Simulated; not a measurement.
# CHBClGa: single-point calculation

System: CHBClGa.
Method: RKS B3LYP-D4/def2-TZVPP.

The geometry is a minimum found at another level. The geometry comes from this level: PBE0-D4/def2-TZVP.

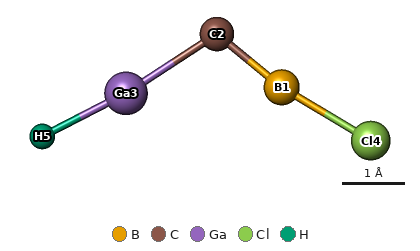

Fig. 1: The input geometry (ball-and-stick view, seen on its broad side; atoms are numbered from 1 in the order of the input). Sticks mark near contacts.

Input
```yaml
crystal:
  periodic: [false, false, false]
  atoms:
    - {symbol: B, position_ang: [-1.059624, -0.605914, -0.021761]}
    - {symbol: C, position_ang: [0.119907, -0.839811, 0.644227]}
    - {symbol: Ga, position_ang: [1.234077, 0.458182, 0.200190]}
    - {symbol: Cl, position_ang: [-2.601780, -0.526904, -0.732242]}
    - {symbol: H, position_ang: [2.307430, 1.514447, -0.090404]}
basis:
  gaussian: {orbitals: def2-TZVPP}
hamiltonian: {xc: {name: B3LYP}, dispersion: d4}
```

Launched with:
```bash
dft run in.yaml --threads 2 --pin off --events-out ev --progress --plain --max-ram 4352MiB
```

Log
```
Functional definition: B3LYP
  name "B3LYP"
  cite "Stephens, Devlin, Chabalowski & Frisch, J. Phys. Chem. 98, 11623 (1994) doi:10.1021/j100096a001"
  cite "Becke, Phys. Rev. A 38, 3098 (1988) doi:10.1103/PhysRevA.38.3098"
  cite "Lee, Yang & Parr, Phys. Rev. B 37, 785 (1988) doi:10.1103/PhysRevB.37.785"
  cite "Vosko, Wilk & Nusair, Can. J. Phys. 58, 1200 (1980) doi:10.1139/p80-159"
  parameter a0 = 0.2
  parameter ax = 0.72
  parameter ac = 0.81
  exchange = (1 - a0 - ax)*slater_x + ax*b88_x + a0*exact_x
  correlation = (1 - ac)*vwn_rpa_c + ac*lyp_c
1124 factors; their error is unknown
mean field evaluation 1: about -66615.7101 eV, gradient 8.1e1 eV
mean field evaluation 2: about -66523.8613 eV, gradient 1.6e2 eV
mean field evaluation 4: about -66629.2468 eV, gradient 2.6e1 eV
mean field evaluation 8: about -66631.2614 eV, gradient 1.8e-1 eV
mean field evaluation 16: about -66631.4339 eV, gradient 7.8e-5 eV
mean field -66631.43387024 eV, -2448.6600303233 hartree, gradient 7.9e-5 eV, S^2 0.000000; 0 other end points of the search recorded, 0 dependent functions left out
reference -66631.43411076 eV, -2448.6600391622 hartree; 30, 30 occupied and 136, 136 virtual orbitals, 1124 factors
Total energy: -66631.65853481 eV, -2448.6682865939 hartree
```

Summary

- outcome: converged
- total energy: −66631.6585 eV
- mean-field energy: −66631.4341 eV
- dispersion energy: −0.2244 eV
- SCF solution under orbital rotations: stable
- hardware: 2 threads of Arm Neoverse V1, 23 GiB of memory available, shared host
- wall time: 2.9 s (CPU time 5.5 s)
- peak memory: 0.38 GiB
